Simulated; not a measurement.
# Zn_Al (+1) in a 54-atom cell of AlN (F-43m), part 2 of 2

Aim: the structure, spin and electronic states of Zn_Al in AlN (F-43m) with charge +1. The model is a cell of 54 host atoms with 1 Al taken out and 1 Zn put in.

Plane-wave PAW DFT, r2SCAN; relaxation and single points of a defect supercell at fixed charge in a uniform background.

So far: The structure; Geometry, r2SCAN.

## Step 2: Geometry, r2SCAN (continued)

Level of this step: plane-wave PAW DFT, r2SCAN; relaxation of all atoms of a defect supercell at fixed charge in a uniform background; PAW set soft_1.

The steps of the relaxation:

| step | energy less that of the first step (eV) | largest force component (eV/Å) |
| --- | --- | --- |
| 1 | 0.0000 | 1.8469 |
| 2 | -1.0828 | 1.1331 |
| 3 | -1.5866 | 0.2466 |
| 4 | -1.6000 | 0.1179 |
| 5 | -1.6023 | 0.0368 |
| 6 | -1.6028 | 0.0202 |
| 7 | -1.6026 | 0.0327 |
| 8 | -1.6029 | 0.0057 |

Relaxation step 7 was tried and not accepted.

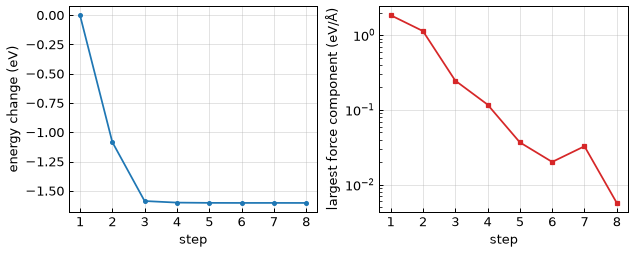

Energy and largest force along the relaxation.

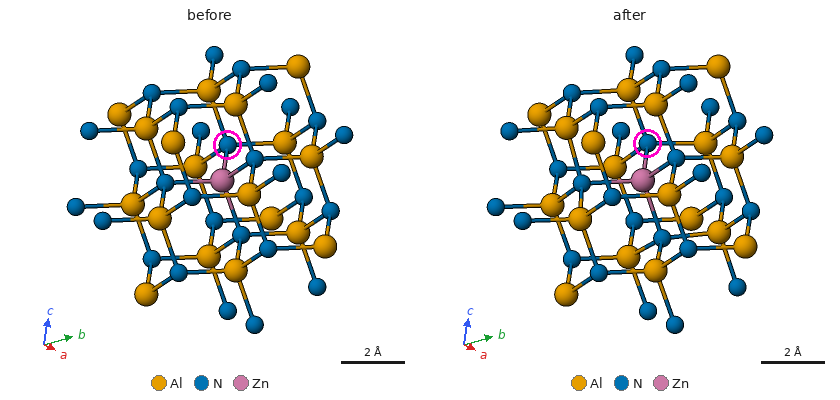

Before and after: the atoms that start within 5 Å of the centre. N18, which moves most, is ringed if it is among them.

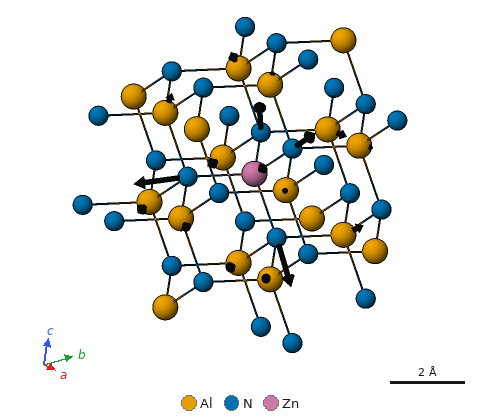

Displacements in the relaxation from the typed sites near the centre, exaggerated, the mean shift taken out; the longest in the cell stands for 0.12 Å.

The atoms that moved most (Å, from the sites as typed, ahead of the random displacement, the mean shift of all atoms taken out):

| atom | dx | dy | dz | length |
| --- | --- | --- | --- | --- |
| N18 | 0.054 | -0.068 | -0.076 | 0.116 |
| N30 | -0.075 | 0.053 | -0.068 | 0.114 |
| N34 | -0.066 | -0.076 | 0.053 | 0.114 |
| N36 | 0.047 | 0.047 | 0.047 | 0.081 |
| Al17 | -0.021 | -0.016 | -0.021 | 0.034 |
| Al29 | -0.021 | -0.021 | -0.016 | 0.033 |
| Al33 | -0.016 | -0.021 | -0.020 | 0.033 |
| Zn35 | 0.017 | 0.018 | 0.018 | 0.030 |

The largest force component ends at 0.0057 eV/Å, within the tolerance of 0.02 eV/Å. The energy fell by 1.60 eV, counted from the randomly displaced start.

Neighbours of Zn35 at the end:

| atom | distance (Å) |
| --- | --- |
| N36 | 1.943 |
| N34 | 2.015 |
| N30 | 2.015 |
| N18 | 2.018 |
| Al53 | 3.073 |
| Al23 | 3.074 |
| Al31 | 3.074 |
| Al51 | 3.096 |
| Al25 | 3.097 |
| Al5 | 3.097 |
| Al47 | 3.103 |
| Al21 | 3.105 |
| Al13 | 3.105 |
| Al29 | 3.140 |
| Al33 | 3.141 |
| Al17 | 3.141 |

## Step 3: Single point on the relaxed structure

The relaxed structure is kept and the sampling changed to a 2×2×2 shifted mesh. This run also reports how far each state near the gap is spread.

The sampling is now a 2×2×2 shifted mesh.

Contents of qp1.point/input.yaml:

```yaml
crystal:
  checkpoint: "../qp1.relax.run"
  host: checkpoint
total_charge: 1
basis:
  ecutwfc: 500
  xc_grid: 2
hamiltonian:
  xc: r2scan
  pseudopotentials: { kind: paw, paw: { folder: soft_1 } }
kpoints:
  mp_grid: { grid: [2, 2, 2], shift: [0.5, 0.5, 0.5] }
scf:
  occupations: { method: fermi_dirac, width: 0.01 }
  max_iter: 100
output:
  forces: true
  eigenvalues: true
  charged_corrections:
    epsilon: 4.64
    static_epsilon: 8.51
    defect_position: [0.333333, 0.666667, 0.666667]
  eigenstates: { localisation: true }
  populations: true
  band_densities: [{ bands: [v1, v1] }, { bands: [c1, c1] }]
  write_density: true
  write_potential: true
  volumetric_format: npy
checkpoint:
  read: "../qp1.relax.run"
  write: "../qp1.point.run"
  compress: false
  write_wavefunctions: false
  write_every: 100000
```

Run with:

```
> dft run input.yaml --threads 4 --pin off --max-ram 7536MiB --backend cpu --events-out ev --progress --plain --runs-dir out
```

Numbers of over 12 decimals in the logs are rounded to 6 here.

Output:

```text
[...]
crystal.checkpoint: the structure is that of <dir>, a `relax` run, at its step 8: its result, under r2scan at a charge of 1 e; 54 atoms read, 0 with a starting moment; crystal.structure_sha256 for this input is
[...]
Crystal: 54 atoms, lattice volume = 563.102 Å³
Basis set: ecut = 500 eV, 14331 PW (Γ), exchange–correlation on 144×144×144 points (8 copies of the dense FFT grid, shifted against one another)
Bands: 166, of which v1, the nominal top of the filled ones, is band 112 counted from 1 (111 counted from 0)
Symmetry: 1 space group operations
[...]
k-points: 4 of 8 (time reversal used)
[...]
Stability of the state it starts from, as read at its close in the unpolarized treatment: not read negative (Ritz values of 1 − χ₀K, real part plus size of imaginary part, from 0.98 to 1.1, by its mixing steps under no symmetry)
[...]
SCF iter  11: F=-27855.168977 eV  HF=-27855.168977 eV  |F-HF|=2.48e-8  |Δ(HF+E_count)|=   2.24e-8  Δρ=3.50e-6  dr2=6.74e-8  dr2_τ=7.68e-9  ethr=4.46e-11  ⟨swp⟩=24.2  Hψ=5778  notcnv=0
SCF 1 converged in 11 iterations: F = -27855.168977 eV  dr2 = 6.74e-8
[...]
SCF converged after 11 iterations
Free energy (F): -27855.168977 eV
[...]
Internal energy: -27855.157000 eV  (E = F + TS)
E sigma→0 (E₀):  -27855.162989 eV
Entropy (-TS):   -0.011977 eV (-0.222 meV/atom)
Fermi energy:    6.840739 eV
[...]
--- Forces (eV/Å), atoms counted from 1 ---
  atom   1  Al     0.03222985     0.02999953     0.03493986
  atom   2  N     -0.04200256    -0.06012318    -0.04805715
  [... 2 atoms left out ...]
  atom   5  Al     0.03221872     0.04011748    -0.01474321
  [... 12 atoms left out ...]
  atom  18  N     -0.02315346    -0.00469987     0.07353818
  [... 2 atoms left out ...]
  atom  21  Al     0.02731263     0.01775618     0.00139491
  [... 1 atom left out ...]
  atom  23  Al     0.05748148     0.01006717     0.01640246
  [... 6 atoms left out ...]
  atom  30  N      0.06126931    -0.01660437    -0.00357205
  [... 3 atoms left out ...]
  atom  34  N     -0.01609076     0.06831608    -0.01498973
  atom  35  Zn    -0.02660459    -0.03581164    -0.03703590
  atom  36  N     -0.04833654    -0.04346880    -0.04352288
  [... 14 atoms left out ...]
  atom  51  Al     0.04172202    -0.00843162     0.02942081
  [... 1 atom left out ...]
  atom  53  Al     0.01200890     0.01932860     0.05341635
  [... 1 atom left out ...]
  max |Σ_I F_I| component: 2.68e-2 eV/Å
--- Charged-cell corrections in eV (Makov–Payne, q = +1.000 e, ε = 4.640 of the electrons, 8.510 with the ions) ---
[...]
E_corr1          = +0.542727  (monopole, q²α_M/2εL)
  F Makov-Payne    = n/a  (the rows are of the electrons' constant alone; dft place-levels tells what screens the charge)
[...]
--- Band table (eV) ---
[...]
[... further k-points left out ...]
--- Löwdin populations: 54 sites ---
  site symbol       q [e]
     0     Al      1.8747
     1      N      6.0354
  [... 2 atoms left out ...]
     4     Al      1.8962
  [... 12 atoms left out ...]
    17      N      6.0060
  [... 2 atoms left out ...]
    20     Al      1.8955
  [... 1 atom left out ...]
    22     Al      1.8948
  [... 6 atoms left out ...]
    29      N      6.0074
  [... 3 atoms left out ...]
    33      N      6.0079
    34     Zn     10.4329
    35      N      6.1115
  [... 14 atoms left out ...]
    50     Al      1.8963
  [... 1 atom left out ...]
    52     Al      1.8949
  [... 1 atom left out ...]
  spilling = 0.007956 (of n_electrons = 224.000000)
--- Band densities, each state counted as filled ---
  window                                       electrons  max residual (eV)  cut levels
  bands: [v1, v1]                               2.000000             3.6e-7           0
  bands: [c1, c1]                               2.000000             3.5e-7           0
```

Wall time 60 s (4 threads of Arm Neoverse V1, shared host); peak memory 2.6 GiB.

Under r2SCAN at a 2×2×2 shifted mesh the largest force component on this structure is 0.08 eV/Å.

States next to the filling edge at the first k-point, on the run's own zero (eigenstates.tsv). The participation number counts the atoms that a state is spread over, of 54; bands count from 0.

| spin | band | energy (eV) | occupation | participation | largest share on | share |
| --- | --- | --- | --- | --- | --- | --- |
| both | 105 | 6.330 | 2.00 | 29.9 | N52 | 0.05 |
| both | 106 | 6.413 | 2.00 | 29.4 | N36 | 0.06 |
| both | 107 | 6.414 | 2.00 | 29.3 | N36 | 0.06 |
| both | 108 | 6.581 | 2.00 | 26.8 | N10 | 0.06 |
| both | 109 | 6.582 | 2.00 | 26.9 | N10 | 0.06 |
| both | 110 | 6.642 | 2.00 | 7.0 | N36 | 0.32 |
| both | 111 | 6.900 | 0.01 | 11.4 | N34 | 0.18 |
| both | 112 | 6.902 | 0.00 | 11.4 | N18 | 0.19 |
| both | 113 | 11.931 | 0.00 | 50.3 | Al9 | 0.03 |
| both | 114 | 11.984 | 0.00 | 49.9 | Al9 | 0.03 |
| both | 115 | 11.986 | 0.00 | 49.9 | Al9 | 0.03 |

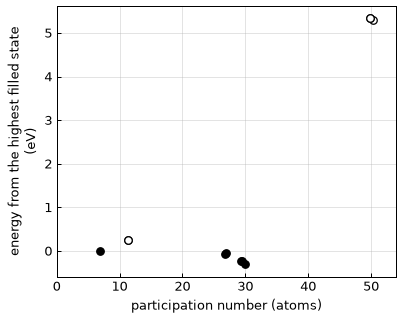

States next to the filling edge at the first k-point: energy against spread. Filled marks are occupied, open marks empty.

Löwdin populations of the atoms near the centre, and their excess over far atoms of the same element, which can also hold differences between inequivalent host sites (the log counts sites from 0):

| atom | distance from the centre (Å) | electrons | excess |
| --- | --- | --- | --- |
| Zn35 | 0.03 | 10.433 | - |
| N36 | 1.98 | 6.112 | 0.087 |
| N34 | 2.00 | 6.008 | -0.016 |
| N18 | 2.01 | 6.006 | -0.018 |
| N30 | 2.01 | 6.007 | -0.017 |
| Al51 | 3.09 | 1.896 | 0.022 |
| Al5 | 3.09 | 1.896 | 0.022 |
| Al21 | 3.10 | 1.895 | 0.021 |

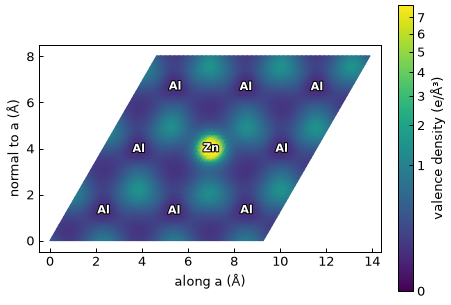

Valence density in the ac plane at fractional y = 0.667, through the centre, with atoms of Al and Zn within 0.45 Å of it. It is the smooth field of the valence electrons, not physical close to the nuclei. The colour scale is stretched toward low values.

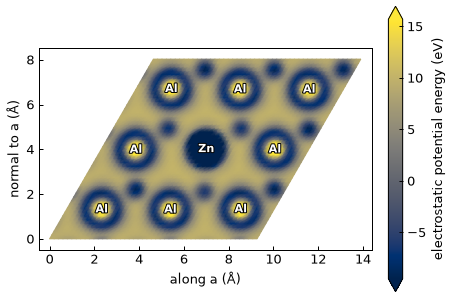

Electrostatic potential energy in the ac plane at fractional y = 0.667, through the centre, with atoms of Al and Zn within 0.45 Å of it. With pseudopotentials it is smooth inside the atoms' cores, unlike the true potential.

From the caveats of place-levels on the r2SCAN run of this state at a 2×2×2 shifted mesh, each cut to its opening words:

- charge +1: it parts from the run at its places by a charge that spreads by about 1.7 Å along one vector (1.3 Å or more is wide), by its potential at epsilon 4.64, taken [...]
- charge +1: its alignment with the host at atomic sites is doubtful: the mean over the far sites moves by -0.1509 eV from their farther parts to their nearer, more than [...]

## Step 4: Results

```json
{
  "charge": "+1",
  "total moment": "none, the run has no spin polarisation",
  "energy over the lowest state of this charge, uncorrected": "0.12 eV",
  "energy gained in the first finished relaxation of this state as set up": "1.60 eV, from the randomly displaced start",
  "largest displacement from the ideal sites": "0.12 Å",
  "neighbours of Zn35": "N 1.94, N 2.01, N 2.02, N 2.02, Al 3.07, Al 3.07, Al 3.07, Al 3.10, Al 3.10, Al 3.10, Al 3.10, Al 3.10, Al 3.11 Å",
  "correction by place-levels, image charge and alignment (r2SCAN)": "0.22 eV",
  "move of Zn35 off its site": "0.03 Å",
  "states at the filling edge": "filled in part"
}
```

At charge +1 the cell relaxes by 1.60 eV from its start (a figure that depends in part on that start) in its first finished relaxation; after the last one (r2SCAN) atoms stand up to 0.12 Å from the ideal sites. place-levels (r2SCAN) holds charge +1 at 2 μB (lowest) and 0 μB (0.08 eV over the lowest), and puts (+1/0) at 0.04 eV above the valence top, with a gap of 3.92 eV. Another run of this charge, with another spin or start, lies 0.12 eV lower under r2SCAN at a 2×2×2 shifted mesh, a margin that sampling or further relaxation can turn. The energy fell by 1.603 eV from the randomly displaced start; against the sites as typed, N18 ends farthest off, by 0.12 Å, once the mean shift is taken out. Under r2SCAN at a 2×2×2 shifted mesh, some levels at the filling edge are filled in part, under a smearing of 0.01 eV. Limits: r2SCAN makes the gap too small and tends to spread out bound carriers.

[Logs are printed without paths, hosts, clocks, repeated set-up lines and the standing remarks that a program may print on its own settings, such as how far it seeks lower states.]

[Hosts, paths, dates, database ids (printed as entryN), source tags and the programs' standing remarks are cut or masked in the printed files.]

[A defect's name tells the site on which it was built; relaxed atoms can leave that site.]

[For some hosts the program warned that the k-mesh of the response run may be too coarse for force constants and the static dielectric constant; such warnings are not shown here.]
